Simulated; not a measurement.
# AlGaN2 (P3m1): the host for defect calculations

Aim: the runs on the perfect crystal AlGaN2 (P3m1) that a defect calculation needs first.

Main program and level: unnamed code; plane-wave PAW DFT, PBEsol; relaxation of the defect-free supercell from random displacements, a test of the host's stability.

### 1. Starting point

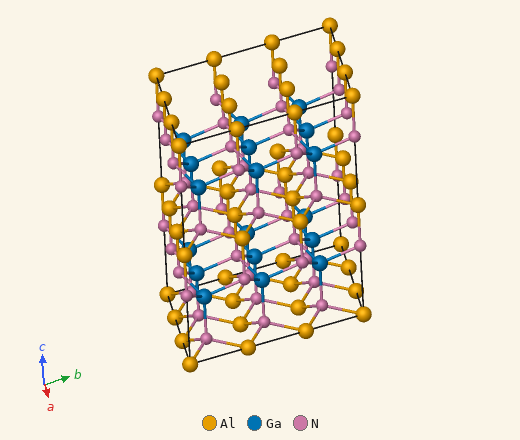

The cell as given, slightly off an axis (aluminium orange, gallium blue, nitrogen pink). Bonds to atoms that aren't drawn are left out. Some periodic images of atoms are drawn too.

The cell holds 72 atoms: 18 Al, 18 Ga and 36 N. Its edges and angles: a = 9.440 Å, b = 9.440 Å, c = 10.193 Å, α = 90.0°, β = 90.0°, γ = 120.0°.

As a file:

```xyz
72
Lattice="9.4401 0.0000 0.0000 -4.7200 8.1753 0.0000 0.0000 0.0000 10.1926" Properties=species:S:1:pos:R:3 pbc="T T T"
Al    0.0000    0.0000    5.0939
Ga    1.5733    0.9084    2.5339
N     1.5733    0.9084    0.5736
N     0.0000    0.0000    3.1959
Al    0.0000    0.0000   10.1902
Ga    1.5733    0.9084    7.6302
N     1.5733    0.9084    5.6700
N     0.0000    0.0000    8.2923
Al   -1.5733    2.7251    5.0939
Ga    0.0000    3.6335    2.5339
N     0.0000    3.6335    0.5736
N    -1.5733    2.7251    3.1959
Al   -1.5733    2.7251   10.1902
Ga    0.0000    3.6335    7.6302
N     0.0000    3.6335    5.6700
N    -1.5733    2.7251    8.2923
Al   -3.1467    5.4502    5.0939
Ga   -1.5733    6.3586    2.5339
N    -1.5733    6.3586    0.5736
N    -3.1467    5.4502    3.1959
Al   -3.1467    5.4502   10.1902
Ga   -1.5733    6.3586    7.6302
N    -1.5733    6.3586    5.6700
N    -3.1467    5.4502    8.2923
Al    3.1467    0.0000    5.0939
Ga    4.7200    0.9084    2.5339
N     4.7200    0.9084    0.5736
N     3.1467    0.0000    3.1959
Al    3.1467    0.0000   10.1902
Ga    4.7200    0.9084    7.6302
N     4.7200    0.9084    5.6700
N     3.1467    0.0000    8.2923
Al    1.5733    2.7251    5.0939
Ga    3.1467    3.6335    2.5339
N     3.1467    3.6335    0.5736
N     1.5733    2.7251    3.1959
Al    1.5733    2.7251   10.1902
Ga    3.1467    3.6335    7.6302
N     3.1467    3.6335    5.6700
N     1.5733    2.7251    8.2923
Al    0.0000    5.4502    5.0939
Ga    1.5733    6.3586    2.5339
N     1.5733    6.3586    0.5736
N     0.0000    5.4502    3.1959
Al    0.0000    5.4502   10.1902
Ga    1.5733    6.3586    7.6302
N     1.5733    6.3586    5.6700
N     0.0000    5.4502    8.2923
Al    6.2934    0.0000    5.0939
Ga    7.8667    0.9084    2.5339
N     7.8667    0.9084    0.5736
N     6.2934    0.0000    3.1959
Al    6.2934    0.0000   10.1902
Ga    7.8667    0.9084    7.6302
N     7.8667    0.9084    5.6700
N     6.2934    0.0000    8.2923
Al    4.7200    2.7251    5.0939
Ga    6.2934    3.6335    2.5339
N     6.2934    3.6335    0.5736
N     4.7200    2.7251    3.1959
Al    4.7200    2.7251   10.1902
Ga    6.2934    3.6335    7.6302
N     6.2934    3.6335    5.6700
N     4.7200    2.7251    8.2923
Al    3.1467    5.4502    5.0939
Ga    4.7200    6.3586    2.5339
N     4.7200    6.3586    0.5736
N     3.1467    5.4502    3.1959
Al    3.1467    5.4502   10.1902
Ga    4.7200    6.3586    7.6302
N     4.7200    6.3586    5.6700
N     3.1467    5.4502    8.2923
```

### 2. Defect free supercell relaxed from displaced atoms

The input displaces the atoms at random before the relaxation, so that it can leave a symmetric saddle if there is one.

File pristine.rattled/input.yaml:

```yaml
crystal:
  lattice:
    - [9.4400564763, 0.0, 0.0]
    - [-4.7200282382, 8.1753287217, 0.0]
    - [0.0, 0.0, 10.1926360246]
  atoms:
    - { symbol: Al, position: [0.0, 0.0, 0.4997645076] }
    - { symbol: Ga, position: [0.2222222222, 0.1111111111, 0.2486021516] }
    - { symbol: "N", position: [0.2222222222, 0.1111111111, 0.0562795248] }
    - { symbol: "N", position: [0.0, 0.0, 0.3135538208] }
    - { symbol: Al, position: [0.0, 0.0, 0.9997645076] }
    - { symbol: Ga, position: [0.2222222222, 0.1111111111, 0.7486021516] }
    - { symbol: "N", position: [0.2222222222, 0.1111111111, 0.5562795248] }
    - { symbol: "N", position: [0.0, 0.0, 0.8135538208] }
    - { symbol: Al, position: [0.0, 0.3333333333, 0.4997645076] }
    - { symbol: Ga, position: [0.2222222222, 0.4444444444, 0.2486021516] }
    - { symbol: "N", position: [0.2222222222, 0.4444444444, 0.0562795248] }
    - { symbol: "N", position: [0.0, 0.3333333333, 0.3135538208] }
    - { symbol: Al, position: [0.0, 0.3333333333, 0.9997645076] }
    - { symbol: Ga, position: [0.2222222222, 0.4444444444, 0.7486021516] }
    - { symbol: "N", position: [0.2222222222, 0.4444444444, 0.5562795248] }
    - { symbol: "N", position: [0.0, 0.3333333333, 0.8135538208] }
    - { symbol: Al, position: [0.0, 0.6666666667, 0.4997645076] }
    - { symbol: Ga, position: [0.2222222222, 0.7777777778, 0.2486021516] }
    - { symbol: "N", position: [0.2222222222, 0.7777777778, 0.0562795248] }
    - { symbol: "N", position: [0.0, 0.6666666667, 0.3135538208] }
    - { symbol: Al, position: [0.0, 0.6666666667, 0.9997645076] }
    - { symbol: Ga, position: [0.2222222222, 0.7777777778, 0.7486021516] }
    - { symbol: "N", position: [0.2222222222, 0.7777777778, 0.5562795248] }
    - { symbol: "N", position: [0.0, 0.6666666667, 0.8135538208] }
    - { symbol: Al, position: [0.3333333333, 0.0, 0.4997645076] }
    - { symbol: Ga, position: [0.5555555556, 0.1111111111, 0.2486021516] }
    - { symbol: "N", position: [0.5555555556, 0.1111111111, 0.0562795248] }
    - { symbol: "N", position: [0.3333333333, 0.0, 0.3135538208] }
    - { symbol: Al, position: [0.3333333333, 0.0, 0.9997645076] }
    - { symbol: Ga, position: [0.5555555556, 0.1111111111, 0.7486021516] }
    - { symbol: "N", position: [0.5555555556, 0.1111111111, 0.5562795248] }
    - { symbol: "N", position: [0.3333333333, 0.0, 0.8135538208] }
    - { symbol: Al, position: [0.3333333333, 0.3333333333, 0.4997645076] }
    - { symbol: Ga, position: [0.5555555556, 0.4444444444, 0.2486021516] }
    - { symbol: "N", position: [0.5555555556, 0.4444444444, 0.0562795248] }
    - { symbol: "N", position: [0.3333333333, 0.3333333333, 0.3135538208] }
    - { symbol: Al, position: [0.3333333333, 0.3333333333, 0.9997645076] }
    - { symbol: Ga, position: [0.5555555556, 0.4444444444, 0.7486021516] }
    - { symbol: "N", position: [0.5555555556, 0.4444444444, 0.5562795248] }
    - { symbol: "N", position: [0.3333333333, 0.3333333333, 0.8135538208] }
    - { symbol: Al, position: [0.3333333333, 0.6666666667, 0.4997645076] }
    - { symbol: Ga, position: [0.5555555556, 0.7777777778, 0.2486021516] }
    - { symbol: "N", position: [0.5555555556, 0.7777777778, 0.0562795248] }
    - { symbol: "N", position: [0.3333333333, 0.6666666667, 0.3135538208] }
    - { symbol: Al, position: [0.3333333333, 0.6666666667, 0.9997645076] }
    - { symbol: Ga, position: [0.5555555556, 0.7777777778, 0.7486021516] }
    - { symbol: "N", position: [0.5555555556, 0.7777777778, 0.5562795248] }
    - { symbol: "N", position: [0.3333333333, 0.6666666667, 0.8135538208] }
    - { symbol: Al, position: [0.6666666667, 0.0, 0.4997645076] }
    - { symbol: Ga, position: [0.8888888889, 0.1111111111, 0.2486021516] }
    - { symbol: "N", position: [0.8888888889, 0.1111111111, 0.0562795248] }
    - { symbol: "N", position: [0.6666666667, 0.0, 0.3135538208] }
    - { symbol: Al, position: [0.6666666667, 0.0, 0.9997645076] }
    - { symbol: Ga, position: [0.8888888889, 0.1111111111, 0.7486021516] }
    - { symbol: "N", position: [0.8888888889, 0.1111111111, 0.5562795248] }
    - { symbol: "N", position: [0.6666666667, 0.0, 0.8135538208] }
    - { symbol: Al, position: [0.6666666667, 0.3333333333, 0.4997645076] }
    - { symbol: Ga, position: [0.8888888889, 0.4444444444, 0.2486021516] }
    - { symbol: "N", position: [0.8888888889, 0.4444444444, 0.0562795248] }
    - { symbol: "N", position: [0.6666666667, 0.3333333333, 0.3135538208] }
    - { symbol: Al, position: [0.6666666667, 0.3333333333, 0.9997645076] }
    - { symbol: Ga, position: [0.8888888889, 0.4444444444, 0.7486021516] }
    - { symbol: "N", position: [0.8888888889, 0.4444444444, 0.5562795248] }
    - { symbol: "N", position: [0.6666666667, 0.3333333333, 0.8135538208] }
    - { symbol: Al, position: [0.6666666667, 0.6666666667, 0.4997645076] }
    - { symbol: Ga, position: [0.8888888889, 0.7777777778, 0.2486021516] }
    - { symbol: "N", position: [0.8888888889, 0.7777777778, 0.0562795248] }
    - { symbol: "N", position: [0.6666666667, 0.6666666667, 0.3135538208] }
    - { symbol: Al, position: [0.6666666667, 0.6666666667, 0.9997645076] }
    - { symbol: Ga, position: [0.8888888889, 0.7777777778, 0.7486021516] }
    - { symbol: "N", position: [0.8888888889, 0.7777777778, 0.5562795248] }
    - { symbol: "N", position: [0.6666666667, 0.6666666667, 0.8135538208] }
basis:
  ecutwfc: 420
  xc_grid: 2
hamiltonian:
  xc: pbesol
kpoints:
  mp_grid: { grid: [1, 1, 1], shift: [0.25, 0.25, 0.25] }
scf:
  occupations: { method: fermi_dirac, width: 0.01 }
  max_iter: 80
output:
  forces: true
relax:
  f_tol: 0.01
  max_steps: 120
  random_displacement: { amplitude: 0.08, seed: 2378 }
checkpoint:
  write: "../pristine.rattled.run"
  compress: false
  write_wavefunctions: false
  write_every: 100000
```

The run is started by

```console
> dft run input.yaml --threads 4 --pin off --max-ram 7536MiB --backend cpu --events-out ev --progress --plain --runs-dir out
```

Numbers of over 12 decimals in the logs are rounded to 6 here.

Log:

```text
[... repeated set-up lines and file paths are left out, and long positions are rounded to six places ...]
Engine: dft, aarch64-unknown-linux-gnu
Pseudopotentials: kind: paw
Pseudopotential: Al, paw, valence charge 3, recommended cutoff 420 eV (normal), Al.paw
Pseudopotential: Ga, paw, valence charge 13, recommended cutoff 420 eV (normal), Ga.paw
Pseudopotential: N, paw, valence charge 5, recommended cutoff 420 eV (normal), N.paw
Functional definition: PBEsol
  exchange = pbesol_x
  correlation = pbesol_c
Crystal: 72 atoms, lattice volume = 786.622 Å³
Basis set: ecut = 420 eV, 15335 PW (Γ), exchange–correlation on 128×128×144 points (8 copies of the dense FFT grid, shifted against one another)
Bands: 306, of which v1, the nominal top of the filled ones, is band 234 counted from 1 (233 counted from 0)
Symmetry: 1 space group operations
k-points: 1
Non-local potential: Al, projectors of the file, l = 0: 2, l = 1: 2, l = 2: 1
Non-local potential: Ga, projectors of the file, l = 0: 2, l = 1: 2, l = 2: 3, l = 3: 1
Non-local potential: N, projectors of the file, l = 0: 2, l = 1: 2, l = 2: 1
PAW form: soft (Blöchl's): semilocal exchange-correlation on the pseudo side does not see the compensation charge
PAW frozen core: Al, regenerated for the run's functional, and the local potential with it (the file was generated under x = pbe(κ = 0.804, μ = 0.219515), c = pbe(β = 0.066725))
PAW frozen core: Ga, regenerated for the run's functional, and the local potential with it (the file was generated under x = pbe(κ = 0.804, μ = 0.219515), c = pbe(β = 0.066725))
PAW frozen core: N, regenerated for the run's functional, and the local potential with it (the file was generated under x = pbe(κ = 0.804, μ = 0.219515), c = pbe(β = 0.066725))
PAW one-centre angular grid: Al, 110 points (default); XC on 64 Gauss nodes
PAW one-centre angular grid: Ga, 590 points (default); XC on 64 Gauss nodes
PAW one-centre angular grid: N, 110 points (default); XC on 64 Gauss nodes
Initial density: superposition of atomic densities (neutral atoms: chi_scale 0, normalization atom), corrected by the library's trained network
Initial wavefunctions: pseudopotential atomic-orbital guess
Functional: x = pbesol(κ = 0.804, μ = 0.123457), c = pbesol(β = 0.046)
SCF iter   1: F=—  HF=-90515.552095 eV  |F-HF|=—  |Δ(HF+E_count)|=         —  Δρ=1.32e-2  dr2=1.41e0  ethr=1.77e-3  ⟨swp⟩=6.0  Hψ=1110  notcnv=0  defer=52
preconditioner: auto → Resta (q_TF=auto, 2.502 Å⁻¹)  ε∞=4.4  [insulator: Δε(μ)=4.178 eV  Ē_g=15.479 eV  σ=0.010 eV  W_gap=1.00  n_scr=212 (ndim 8)  ℏωp=28.6 eV  f_vac=0.000  D(μ)=0.00/eV (n_scr^D=0)  ε∞_Penn≈4.4]
SCF iter   2: F=—  HF=-90515.201166 eV  |F-HF|=—  |Δ(HF+E_count)|=   3.51e-1  Δρ=4.71e-3  dr2=2.17e-1  ethr=3.02e-4  ⟨swp⟩=3.0  Hψ=458  notcnv=0  defer=67
SCF iter   3: F=—  HF=-90515.143626 eV  |F-HF|=—  |Δ(HF+E_count)|=   5.75e-2  Δρ=1.03e-3  dr2=9.13e-3  ethr=4.64e-5  ⟨swp⟩=2.0  Hψ=473  notcnv=0  defer=67
SCF iter   4: F=—  HF=-90515.142237 eV  |F-HF|=—  |Δ(HF+E_count)|=   1.39e-3  Δρ=4.51e-4  dr2=1.90e-3  ethr=1.95e-6  ⟨swp⟩=2.0  Hψ=474  notcnv=0  defer=67
SCF iter   5: F=—  HF=-90515.141551 eV  |F-HF|=—  |Δ(HF+E_count)|=   6.86e-4  Δρ=1.21e-4  dr2=2.09e-4  ethr=4.05e-7  ⟨swp⟩=2.0  Hψ=476  notcnv=0  defer=67
SCF iter   6: F=—  HF=-90515.141604 eV  |F-HF|=—  |Δ(HF+E_count)|=   5.32e-5  Δρ=2.71e-5  dr2=8.93e-6  ethr=4.47e-8  ⟨swp⟩=3.0  Hψ=540  notcnv=0  defer=67
SCF iter   7: F=-90515.141602 eV  HF=-90515.141602 eV  |F-HF|=1.37e-7  |Δ(HF+E_count)|=   2.36e-6  Δρ=6.67e-6  dr2=3.57e-7  ethr=5.34e-10  ⟨swp⟩=4.0  Hψ=790  notcnv=0
SCF 1 converged in 7 iterations: F = -90515.141602 eV  dr2 = 3.57e-7
[...]
relax step   1: F+E_penalty+E_count = -90515.14160167 eV  Δ(F+E_penalty+E_count) = +0.000e0 eV  max|allowed force component| = 2.441e0 eV/Å  Δτ_max = 0.0000 Å  (7 SCF iters, dr2 threshold 2.50e-6 eV, accepted)
[...]
atom   7  N      0.00128370    -0.00191649     0.00262850
  atom   8  N     -0.00227316    -0.00009022     0.00188190
  atom   9  Al     0.00223497    -0.00444287     0.00272599
  atom  10  Ga    -0.00054674     0.00302452    -0.00145738
  atom  11  N      0.00218890    -0.00318097    -0.00125472
  atom  12  N      0.00345867    -0.00021037     0.00141443
  atom  13  Al    -0.00112125     0.00211462    -0.00119421
  atom  14  Ga    -0.00397471    -0.00421990     0.00051690
[...]
atom  68  N      0.00049970     0.00388007    -0.00117675
  atom  69  Al    -0.00182158    -0.00150667    -0.00325736
  atom  70  Ga     0.00051658    -0.00218880    -0.00859276
  atom  71  N     -0.00036370    -0.00157360     0.00651631
  atom  72  N      0.00023712     0.00305766     0.00293817
  max |Σ_I F_I| component: 4.24e-4 eV/Å
--- Relaxed structure (6 steps of the walk, 5 accepted, 0 SCFs on fresh bases) ---
  F+E_penalty+E_count = -90519.38538656 eV   max|allowed force component| = 9.629e-3 eV/Å
  atoms:
    - { symbol: Al, position: [-0.000871, -0.000323, 0.500212] }
    - { symbol: Ga, position: [0.221113, 0.110980, 0.249092] }
    - { symbol: N, position: [0.221527, 0.110602, 0.056944] }
    - { symbol: N, position: [-0.001120, -9.964448756411305e-5, 0.314016] }
    - { symbol: Al, position: [-0.000871, -0.000306, 1.000299] }
    - { symbol: Ga, position: [0.221105, 0.110978, 0.749160] }
    - { symbol: N, position: [0.221541, 0.110622, 0.556941] }
    - { symbol: N, position: [-0.001105, -8.383735005500604e-5, 0.814065] }
    - { symbol: Al, position: [-0.000838, 0.333072, 0.500262] }
    - { symbol: Ga, position: [0.221123, 0.444309, 0.249129] }
    - { symbol: N, position: [0.221555, 0.443970, 0.056960] }
    - { symbol: N, position: [-0.001117, 0.333261, 0.314049] }
    - { symbol: Al, position: [-0.000850, 0.333014, 1.000284] }
    - { symbol: Ga, position: [0.221159, 0.444371, 0.749104] }
    - { symbol: N, position: [0.221571, 0.443987, 0.556937] }
    - { symbol: N, position: [-0.001104, 0.333246, 0.814066] }
    - { symbol: Al, position: [-0.000892, 0.666333, 0.500272] }
    - { symbol: Ga, position: [0.221089, 0.777642, 0.249125] }
    - { symbol: N, position: [0.221551, 0.777276, 0.056953] }
    - { symbol: N, position: [-0.001122, 0.666588, 0.314051] }
    - { symbol: Al, position: [-0.000855, 0.666364, 1.000254] }
    - { symbol: Ga, position: [0.221119, 0.777679, 0.749097] }
    - { symbol: N, position: [0.221547, 0.777276, 0.556915] }
    - { symbol: N, position: [-0.001117, 0.666576, 0.814012] }
    - { symbol: Al, position: [0.332486, -0.000328, 0.500277] }
    - { symbol: Ga, position: [0.554443, 0.111005, 0.249154] }
    - { symbol: N, position: [0.554862, 0.110614, 0.056960] }
    - { symbol: N, position: [0.332201, -0.000122, 0.314074] }
    - { symbol: Al, position: [0.332427, -0.000345, 1.000295] }
    - { symbol: Ga, position: [0.554450, 0.111004, 0.749159] }
[...]
- { symbol: Al, position: [0.332495, 0.333018, 0.500278] }
    - { symbol: Ga, position: [0.554463, 0.444351, 0.249135] }
[...]
- { symbol: Al, position: [0.332456, 0.332985, 1.000263] }
    - { symbol: Ga, position: [0.554491, 0.444343, 0.749132] }
[...]
- { symbol: Al, position: [0.332490, 0.666401, 0.500235] }
    - { symbol: Ga, position: [0.554494, 0.777719, 0.249148] }
[...]
- { symbol: Al, position: [0.332468, 0.666359, 1.000287] }
    - { symbol: Ga, position: [0.554457, 0.777696, 0.749129] }
[...]
- { symbol: Al, position: [0.665795, -0.000310, 0.500266] }
    - { symbol: Ga, position: [0.887801, 0.111037, 0.249150] }
[...]
- { symbol: Al, position: [0.665851, -0.000299, 1.000288] }
    - { symbol: Ga, position: [0.887801, 0.111008, 0.749070] }
[...]
- { symbol: Al, position: [0.665811, 0.332997, 0.500273] }
    - { symbol: Ga, position: [0.887785, 0.444353, 0.249153] }
[...]
- { symbol: Al, position: [0.665805, 0.333015, 1.000322] }
    - { symbol: Ga, position: [0.887757, 0.444321, 0.749144] }
[...]
- { symbol: N, position: [0.665538, 0.333224, 0.814093] }
    - { symbol: Al, position: [0.665778, 0.666347, 0.500261] }
    - { symbol: Ga, position: [0.887783, 0.777683, 0.249098] }
    - { symbol: N, position: [0.888238, 0.777318, 0.056924] }
    - { symbol: N, position: [0.665549, 0.666555, 0.314053] }
    - { symbol: Al, position: [0.665811, 0.666361, 1.000293] }
    - { symbol: Ga, position: [0.887777, 0.777702, 0.749145] }
    - { symbol: N, position: [0.888207, 0.777310, 0.556909] }
    - { symbol: N, position: [0.665539, 0.666556, 0.814050] }
[key lines of the parts left out:]
SCF converged after 6 iterations
Free energy (F): -90519.385387 eV
Fermi energy:    10.356142 eV
```

Elapsed: 2.2 min, on 4 threads of Arm Neoverse N1, shared host; peak memory 1.5 GiB; 7.1 min of CPU time.

The steps of the relaxation:

```csv
step,energy less that of the first step (eV),largest force component (eV/Å)
1,0.0000,2.4411
2,-2.9986,1.4775
3,-4.2426,0.0428
4,-4.2426,0.0428
5,-4.2328,0.1154
6,-4.2438,0.0096
```

Relaxation step 5 was tried and not accepted.

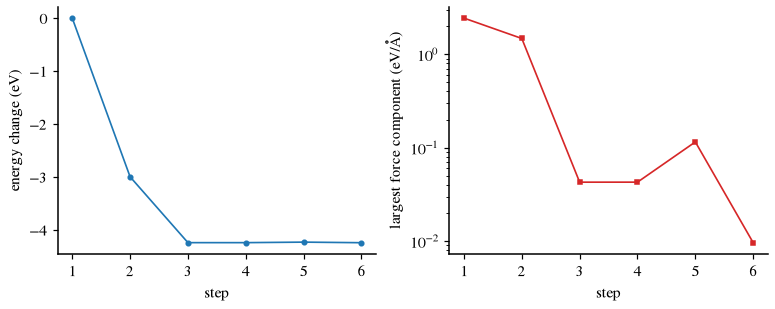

Energy and largest force along the relaxation.

The relaxation ends 59 meV an atom lower than the displaced start, with a largest force component of 0.0096 eV/Å.

### 3. Outcome

- symmetric supercell less the displaced and relaxed one: 0.000 eV

**Reading.** The energy fell by 4.244 eV from the randomly displaced start; the atoms end within 0.005 Å of the sites as typed, once the mean shift is taken out. The displaced cell ends within 0.01 eV of the symmetric one, so no lower structure shows in this supercell. All at zero temperature.

[Logs are printed without paths, hosts, clocks, repeated set-up lines and the standing remarks that a program may print on its own settings, such as how far it seeks lower states.]

[Hosts, paths, dates, database ids (printed as entryN), source tags and the programs' standing remarks are cut or masked in the printed files.]

[Runs of the host that timed out are not shown.]

[For some hosts the program warned that the k-mesh of the response run may be too coarse for force constants and the static dielectric constant; such warnings are not always shown.]
